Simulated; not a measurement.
# C₃H₉NO: a spread of methods and bases, part 2 of 2

Gaussian basis; the settings change from run to run.

**8. B3LYP5/def2-mTZVP**

This run has atoms shaken by 0.15 Å.

File in.yaml:

```yaml
crystal:
  periodic: [false, false, false]
  atoms:
    - {symbol: C, position_ang: [-0.410697, 1.196536, 0.390631]}
    - {symbol: N, position_ang: [-0.334753, -0.334535, -0.077767]}
    - {symbol: C, position_ang: [0.446913, -0.144717, 1.165563]}
    - {symbol: C, position_ang: [0.371138, -0.690522, -0.910542]}
    - {symbol: O, position_ang: [-0.213876, -0.575601, -2.043984]}
    - {symbol: H, position_ang: [-1.204091, 1.655951, 0.939202]}
    - {symbol: H, position_ang: [0.111294, 2.096571, 0.034697]}
    - {symbol: H, position_ang: [-1.128961, 1.573564, -0.972285]}
    - {symbol: H, position_ang: [-0.155974, -0.221426, 2.565734]}
    - {symbol: H, position_ang: [0.608440, -1.517609, 1.503480]}
    - {symbol: H, position_ang: [1.166356, -0.066035, 1.155229]}
    - {symbol: H, position_ang: [0.838512, -1.783266, -0.623301]}
    - {symbol: H, position_ang: [1.146899, 0.213779, -1.383331]}
    - {symbol: H, position_ang: [-1.274820, -1.221512, -2.082845]}
basis:
  gaussian: {orbitals: def2-mTZVP}
hamiltonian: {xc: {name: B3LYP5}}
output: {forces: true}
```

The run is started by

```bash
> dft run in.yaml --threads 4 --pin off --events-out ev --progress --plain --max-ram 10444MiB
```

The program printed (excerpt; [...] marks lines left out):

```text
Functional definition: B3LYP5
  name "B3LYP5"
  cite "Stephens, Devlin, Chabalowski & Frisch, J. Phys. Chem. 98, 11623 (1994) doi:10.1021/j100096a001"
  cite "Becke, Phys. Rev. A 38, 3098 (1988) doi:10.1103/PhysRevA.38.3098"
  cite "Lee, Yang & Parr, Phys. Rev. B 37, 785 (1988) doi:10.1103/PhysRevB.37.785"
  cite "Vosko, Wilk & Nusair, Can. J. Phys. 58, 1200 (1980) doi:10.1139/p80-159"
[...]
1218 factors; integrals over basis functions are off by at most 1.1e-3 eV
[...]
mean field -6774.02028961 eV, -248.9406540473 hartree, gradient 3.0e-5 eV, S^2 0.000000; 0 other end points of the search recorded, 0 dependent functions left out
[...]
reference -6774.02056969 eV, -248.9406643400 hartree; 21, 21 occupied and 106, 106 virtual orbitals, 1218 factors
Total energy: -6774.02056969 eV, -248.9406643400 hartree
[...]
Atom 4 at    -0.213876    -0.575601    -2.043984 Å, force    -7.470078    -3.647651    -8.165472 eV/Å
Atom 5 at    -1.204091     1.655951     0.939202 Å, force    -0.765155    -1.296427     0.895874 eV/Å
Atom 6 at     0.111294     2.096571     0.034697 Å, force     1.900984    -1.226467     0.138252 eV/Å
Atom 7 at    -1.128961     1.573564    -0.972285 Å, force     0.577514    -0.190985     2.021426 eV/Å
Atom 8 at    -0.155974    -0.221426     2.565734 Å, force     1.493270     1.013377    -4.291041 eV/Å
Atom 9 at     0.608440    -1.517609     1.503480 Å, force     0.192822     1.801670    -0.452060 eV/Å
Atom 10 at     1.166356    -0.066035     1.155229 Å, force    40.100889     5.926582    -0.864997 eV/Å
Atom 11 at     0.838512    -1.783266    -0.623301 Å, force    -0.258140     1.870751    -0.476931 eV/Å
Atom 12 at     1.146899     0.213779    -1.383331 Å, force     0.616946    -2.070323     2.060524 eV/Å
Atom 13 at    -1.274820    -1.221512    -2.082845 Å, force     4.154514     2.508802     0.371069 eV/Å
Dipole moment:    -0.010546     0.120709     0.393874 e Å
```

Wall time 2.2 s (4 threads of Intel Xeon Platinum 8259CL at 2.50GHz, shared host).

Largest force 43.465 eV/Å, dipole 1.98 D.

**9. r2SCAN50/cc-pVTZ-DK**

Set apart from the defaults: atoms shaken by 0.15 Å, a grid of angular degree 47, D3(BJ) dispersion.

File in.yaml:

```yaml
crystal:
  periodic: [false, false, false]
  atoms:
    - {symbol: C, position_ang: [-0.914342, 1.017556, -0.064257]}
    - {symbol: N, position_ang: [-0.326588, -0.086864, -0.058075]}
    - {symbol: C, position_ang: [0.172262, -0.485889, 1.599213]}
    - {symbol: C, position_ang: [0.534615, -0.602749, -1.214397]}
    - {symbol: O, position_ang: [-0.233710, -0.657418, -1.998824]}
    - {symbol: H, position_ang: [-1.164915, 1.528446, 0.631588]}
    - {symbol: H, position_ang: [0.428245, 1.978953, -0.134750]}
    - {symbol: H, position_ang: [-0.813287, 1.593814, -0.941531]}
    - {symbol: H, position_ang: [-0.302836, -0.075354, 2.287525]}
    - {symbol: H, position_ang: [0.412020, -1.701455, 1.446222]}
    - {symbol: H, position_ang: [1.299459, 0.138255, 1.477246]}
    - {symbol: H, position_ang: [0.916199, -1.750578, -0.543338]}
    - {symbol: H, position_ang: [1.320220, 0.368055, -1.488429]}
    - {symbol: H, position_ang: [-1.117679, -0.933608, -2.047329]}
basis:
  gaussian: {orbitals: cc-pVTZ-DK, final_grid: {core_spheres: 20, valence_spheres: 16, degree: 47}}
hamiltonian: {xc: {name: r2SCAN50}, dispersion: d3bj}
output: {forces: true}
```

Launched as before.

The program printed (excerpt; [...] marks lines left out):

```text
Warning: the engine holds no damping parameters fitted to this dispersion correction and functional, so the run takes those fitted to r2scan50 beside the three-body term, which d3bj leaves out (hamiltonian.dispersion, under Limitations)
Functional definition: r2SCAN50
  name "r2SCAN50"
  cite "Bursch, Neugebauer, Ehlert & Grimme, J. Chem. Phys. 156, 134105 (2022) doi:10.1063/5.0086040"
  cite "Furness, Kaplan, Ning, Perdew & Sun, J. Phys. Chem. Lett. 11, 8208 (2020) doi:10.1021/acs.jpclett.0c02405"
  cite "Furness, Kaplan, Ning, Perdew & Sun, J. Phys. Chem. Lett. 11, 9248 (2020) doi:10.1021/acs.jpclett.0c03077"
  parent r2scan
[...]
1517 factors; their error is unknown
[...]
mean field -6783.03503860 eV, -249.2719399621 hartree, gradient 2.9e-5 eV, S^2 0.000000; 0 other end points of the search recorded, 0 dependent functions left out
[...]
reference -6783.03504549 eV, -249.2719402153 hartree; 21, 21 occupied and 255, 255 virtual orbitals, 1517 factors
[...]
Atom 3 at     0.534615    -0.602749    -1.214397 Å, force    12.458200     2.223743    19.367850 eV/Å
Atom 4 at    -0.233710    -0.657418    -1.998824 Å, force   -12.543214    -1.600289   -20.545521 eV/Å
Atom 5 at    -1.164915     1.528446     0.631588 Å, force    -4.112924     5.211113     9.017688 eV/Å
Atom 6 at     0.428245     1.978953    -0.134750 Å, force    -0.839342     0.053183     0.472502 eV/Å
Atom 7 at    -0.813287     1.593814    -0.941531 Å, force    -1.400487     0.061955    -1.721916 eV/Å
Atom 8 at    -0.302836    -0.075354     2.287525 Å, force    -4.928586     3.053291     5.735097 eV/Å
Atom 9 at     0.412020    -1.701455     1.446222 Å, force    -1.068703     3.880413     1.286243 eV/Å
Atom 10 at     1.299459     0.138255     1.477246 Å, force    -3.369925    -2.071671     0.823339 eV/Å
Atom 11 at     0.916199    -1.750578    -0.543338 Å, force    -0.049541     3.150485    -2.551229 eV/Å
Atom 12 at     1.320220     0.368055    -1.488429 Å, force    -0.997785    -3.024966     1.354603 eV/Å
Atom 13 at    -1.117679    -0.933608    -2.047329 Å, force    -0.684356    -0.727418     1.051105 eV/Å
Dipole moment:    -0.465819    -0.513388    -0.050167 e Å
```

Run time: 7.5 s. Hardware: 4 threads of Intel Xeon Platinum 8259CL at 2.50GHz, shared host; peak memory 0.91 GiB.

Largest force 24.125 eV/Å, dipole 3.34 D.

**10. B3LYP/pcseg-2**

File in.yaml:

```yaml
crystal:
  periodic: [false, false, false]
  atoms:
    - {symbol: C, position_ang: [-0.651254, 1.243993, 0.056612]}
    - {symbol: N, position_ang: [-0.292429, -0.153385, 0.163014]}
    - {symbol: C, position_ang: [0.365107, -0.445269, 1.413961]}
    - {symbol: C, position_ang: [0.465932, -0.607841, -0.972937]}
    - {symbol: O, position_ang: [-0.315694, -0.639507, -2.133784]}
    - {symbol: H, position_ang: [-1.365044, 1.504677, 0.841053]}
    - {symbol: H, position_ang: [0.224272, 1.910496, 0.152234]}
    - {symbol: H, position_ang: [-1.117404, 1.428176, -0.911176]}
    - {symbol: H, position_ang: [-0.289629, -0.171417, 2.244115]}
    - {symbol: H, position_ang: [0.575693, -1.514732, 1.486608]}
    - {symbol: H, position_ang: [1.315589, 0.102438, 1.543343]}
    - {symbol: H, position_ang: [0.865707, -1.600709, -0.725690]}
    - {symbol: H, position_ang: [1.315376, 0.053839, -1.212149]}
    - {symbol: H, position_ang: [-1.109221, -1.139860, -1.916506]}
basis:
  gaussian: {orbitals: pcseg-2}
hamiltonian: {xc: {name: B3LYP}}
output: {forces: true}
```

Same command.

The program printed (excerpt; [...] marks lines left out):

```text
Functional definition: B3LYP
  name "B3LYP"
  cite "Stephens, Devlin, Chabalowski & Frisch, J. Phys. Chem. 98, 11623 (1994) doi:10.1021/j100096a001"
  cite "Becke, Phys. Rev. A 38, 3098 (1988) doi:10.1103/PhysRevA.38.3098"
  cite "Lee, Yang & Parr, Phys. Rev. B 37, 785 (1988) doi:10.1103/PhysRevB.37.785"
  cite "Vosko, Wilk & Nusair, Can. J. Phys. 58, 1200 (1980) doi:10.1139/p80-159"
[...]
1254 factors; their error is unknown
[...]
mean field -6797.46674171 eV, -249.8022952693 hartree, gradient 1.7e-5 eV, S^2 0.000000; 0 other end points of the search recorded, 0 dependent functions left out
[...]
reference -6797.46704533 eV, -249.8023064271 hartree; 21, 21 occupied and 255, 255 virtual orbitals, 1254 factors
Total energy: -6797.46704533 eV, -249.8023064271 hartree
Atom 0 at    -0.651254     1.243993     0.056612 Å, force    -0.188415     0.354183    -0.039763 eV/Å
[...]
Atom 4 at    -0.315694    -0.639507    -2.133784 Å, force    -0.194919    -0.070629    -0.293610 eV/Å
Atom 5 at    -1.365044     1.504677     0.841053 Å, force     0.042144     0.002189    -0.054285 eV/Å
Atom 6 at     0.224272     1.910496     0.152234 Å, force    -0.039014    -0.021981    -0.004135 eV/Å
Atom 7 at    -1.117404     1.428176    -0.911176 Å, force     0.023016     0.020628     0.085084 eV/Å
Atom 8 at    -0.289629    -0.171417     2.244115 Å, force     0.053611    -0.024725    -0.037480 eV/Å
Atom 9 at     0.575693    -1.514732     1.486608 Å, force    -0.005964     0.070423     0.016760 eV/Å
Atom 10 at     1.315589     0.102438     1.543343 Å, force    -0.038069    -0.024513     0.000178 eV/Å
Atom 11 at     0.865707    -1.600709    -0.725690 Å, force    -0.020147     0.076566    -0.049634 eV/Å
Atom 12 at     1.315376     0.053839    -1.212149 Å, force    -0.041603    -0.045155     0.014629 eV/Å
Atom 13 at    -1.109221    -1.139860    -1.916506 Å, force    -0.039767    -0.007446    -0.072232 eV/Å
Dipole moment:    -0.003206    -0.056818     0.334021 e Å
```

Run time: 4.5 s. Hardware: 4 threads of Intel Xeon Platinum 8259CL at 2.50GHz, shared host; peak memory 0.77 GiB.

Largest force 0.447 eV/Å, dipole 1.63 D.

**11. The runs in one table**

```
              level  charge  multiplicity  geometry  functions  energy (eV)   time
 revPBE/aug-cc-pVTZ       0             1   relaxed        437    -6794.842   42 s
     B2PLYP/cc-pVDZ       0             1   relaxed        115    -6787.391    3 s
     B97/def2-TZVPD       0             1   relaxed        269    -6794.844  8.5 s
   wPBEh/def2-TZVPP       0             1   relaxed        281    -6789.919   25 s
     revPBE/cc-pVTZ       0             3   relaxed        276    -6788.683  4.4 s
       RPBE/cc-pVDZ       0             1    scaled        115    -6791.997  5.5 s
  B3LYP5/def2-mTZVP       0             1    shaken        127    -6774.021  2.2 s
r2SCAN50/cc-pVTZ-DK       0             1    shaken        276    -6783.136  7.5 s
      B3LYP/pcseg-2       0             1   relaxed        276    -6797.467  4.5 s
```

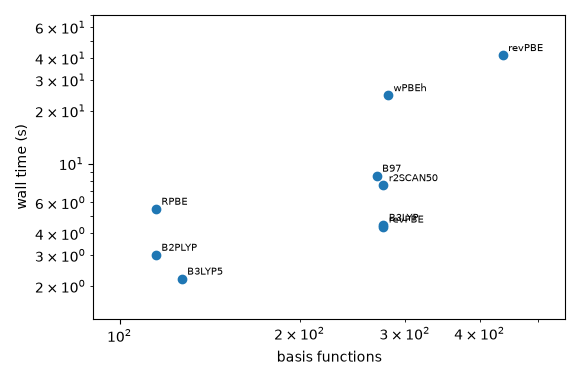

Wall time against the number of basis functions (shared host).

**12. What came out**

This closing draws on all 2 parts.

| quantity | value |
| --- | --- |
| runs | 9 |
| quickest | B3LYP5/def2-mTZVP, 2.2 s |
| slowest | revPBE/aug-cc-pVTZ, 42 s |
| spread of total energies, same state and geometry | 10.1 eV |
| dipole, same state and geometry | 1.57 to 1.63 D |

**Reading.** Run time spans a factor of 19, from B3LYP5/def2-mTZVP to revPBE/aug-cc-pVTZ. The jobs differ in tasks and options as well as level. Total energies at one charge and spin differ by 10 eV between levels, so only differences within one level mean anything. At the PBE0-D4/def2-TZVP geometry and in the same state, runs without warnings or point charges leave forces up to 0.45 eV/Å (B3LYP/pcseg-2), against 43.5 eV/Å where the atoms were moved.
